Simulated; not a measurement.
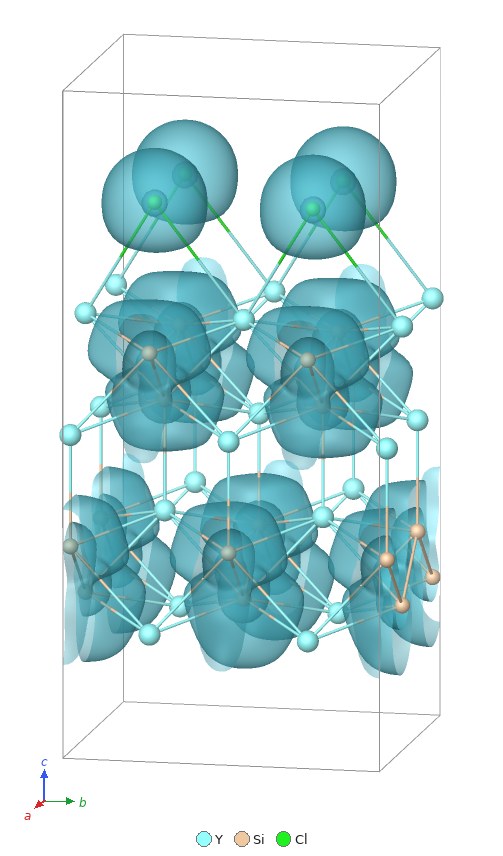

The picture shows: Y4Si4Cl (slab). Isosurface of the ELF at 0.65 (cyan), seen slightly off an axis. Only the valence region is drawn (cores and ρ < 0.01 e/Å³ removed). Sticks mark near contacts.

Not relaxed (largest force 2.0 eV/Å); computed without spin polarisation.

Theory: DFT PBE+D3(BJ), scalar-relativistic, plane waves, PAW.

Core electrons are frozen (PAW), and the valence fields are smoothed inside the atomic spheres.

Input file:

```
crystal:
  lattice:
    - [3.7995284511, 0.0, 0.0]
    - [0.0, 4.2343520178, 0.0]
    - [0.0, 0.0, 25.4128124231]
  atoms:
    - { symbol: "Y", position: [0.75, 0.5, 0.1574009178] }
    - { symbol: Si, position: [0.25, 0.0, 0.1838906567] }
    - { symbol: Si, position: [0.75, 0.0, 0.246569769] }
    - { symbol: "Y", position: [0.25, 0.5, 0.2730595079] }
    - { symbol: "Y", position: [0.75, 0.0, 0.363499076] }
    - { symbol: Si, position: [0.25, 0.5, 0.3896689336] }
    - { symbol: Si, position: [0.75, 0.5, 0.4528363677] }
    - { symbol: "Y", position: [0.25, 0.0, 0.4766419482] }
    - { symbol: Cl, position: [0.5833333333, 0.5, 0.6064977054] }
basis:
  ecutwfc: 420
kpoints:
  mp_grid: { grid: [7, 6, 1] }
hamiltonian:
  xc: pbe
  dispersion: d3bj
scf:
  occupations: { method: gaussian, width: 0.1 }
output:
  forces: true
  eigenvalues: true
  write_density: true
  write_potential: true
  elf: true
  volumetric_format: npy
efield:
  axis: 3
  dipole_correction: true
  ramp_width: 0.04
```

Command:

```sh
dft run input.yaml --threads 1 --pin off --max-ram 3072MiB --backend cpu --events-out ev --progress --plain --runs-dir out
```

### Where are the electrons localised?

At this value the surface marks out one region wrapped around Cl (its valence shell) and channels that run through the cell in one direction, counted in one cell of 9 atoms. Counts are for one cell; the picture repeats the cell along the surface.

Values along the shortest contacts:
Si–Si (2.48 Å): the ELF peaks at about 0.80 between the atoms. Y–Si (2.91 Å): the ELF peaks at about 0.80 in the valence shell of Si, 0.9 Å from its nucleus, and is about 0.30 at the midpoint.

Timing: the PBE+D3(BJ) single point behind this (9 atoms in its input) took 35 s of wall time on one thread of Arm Neoverse V2, with a peak memory of 0.59 GiB. The host was shared, and the program was a development build.
